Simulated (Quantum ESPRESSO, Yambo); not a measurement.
Two runs on CaF2 (Fluorite).

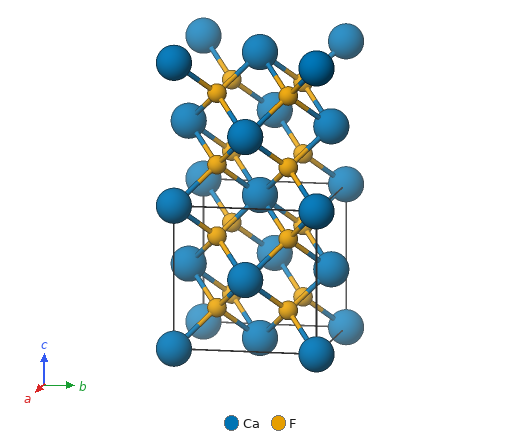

The structure (calcium blue, fluorine orange). 1×1×2 conventional cells are drawn. Some periodic images of atoms are drawn too.

```
Ca F
1.0
     0.00000    2.73100    2.73100
     2.73100    0.00000    2.73100
     2.73100    2.73100    0.00000
Ca F
1 2
Direct
  0.00000 0.00000 0.00000
  0.25000 0.25000 0.25000
  0.75000 0.75000 0.75000
```

The cell and positions come from the Crystallography Open Database and are kept as given unless a step says otherwise.

The first (Yambo, G0W0 on PBE, norm-conserving files, 4×4×4 mesh, 208 bands, screening to 231.3 eV, Godby-Needs plasmon pole) moved the gap on the mesh from 7.33 eV to 10.36 eV.

Question: What gap does the second give (Yambo, G0W0 on PBE, norm-conserving files, 4×4×4 mesh, 492 bands, screening to 353.7 eV, Godby-Needs plasmon pole)?

10.49 eV, that is +0.13 eV from the first. More bands and a higher cutoff deepen the correlation part, unequally for the two edges.

In the G0W0 run levels were corrected at 2 k points alone, so a gap called «on the mesh» is the least over those, and an edge elsewhere would be missed.

The 4×4×4 mesh is coarse for this cell, which bears on the long-range parts of exchange and screening.

Measured cost of this study's runs, whether or not they are used above (PBE, CaF2, 3 atoms, cutoff 72 Ry), all on 4 MPI ranks of Arm Neoverse V1, shared host:

| program | run | k-mesh | bands | wall time |
| --- | --- | --- | --- | --- |
| Quantum ESPRESSO's pw.x | SCF | 6×6×6 | – | 4.6 s |
| Quantum ESPRESSO's pw.x | states at fixed density | 4×4×4 | 492 | 67 s |

Each time is that of one step. Some steps read the files of earlier runs, which need not all be listed here.

[Paths, hosts, dates, memory and timing lines, banners, echoed tables and standing remarks are left out of the program output.]

[Logs are printed without paths, hosts, clocks, repeated set-up lines and the standing remarks that a program may print on its own settings, such as how far it seeks lower states.]

[Runs of the session that timed out or met a known fault of the program may be left out.]

[Hosts, paths, dates, database ids (printed as entryN), source tags and the programs' standing remarks are cut or masked in the printed files.]

[This study's Quantum ESPRESSO runs used version 7.5.]
